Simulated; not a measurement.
# O on the F site in MgF₂: how the atoms around it move

O on the F site in MgF₂, a crystal with space group P4₂/mnm: charge state −1, in a supercell of 72 atoms. The atoms were relaxed with PBEsol.

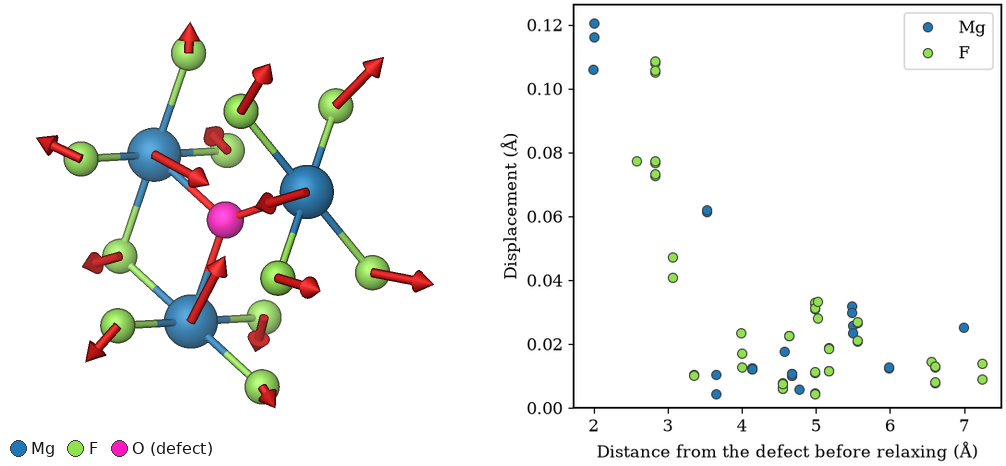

Left: the surroundings of the defect before relaxing, with arrows 12 times as long as the displacements. Right: how far each other atom moves.

The nearest neighbours of the O atom are three Mg. Their distance from it shrinks from 2.00 to 1.89 Å on average. The largest displacement of another atom is 0.12 Å; beyond 4.6 Å, half the shortest distance between a defect and its periodic image, no atom moves by more than 0.04 Å.

Run time: 41 s on 4 threads of Intel Xeon Platinum 8375C at 2.90GHz (Ice Lake), shared host (relaxation of atoms, PBEsol, Mg24OF47, 72 atoms, charge -1, k-mesh 1×1×1, cutoff 420 eV).
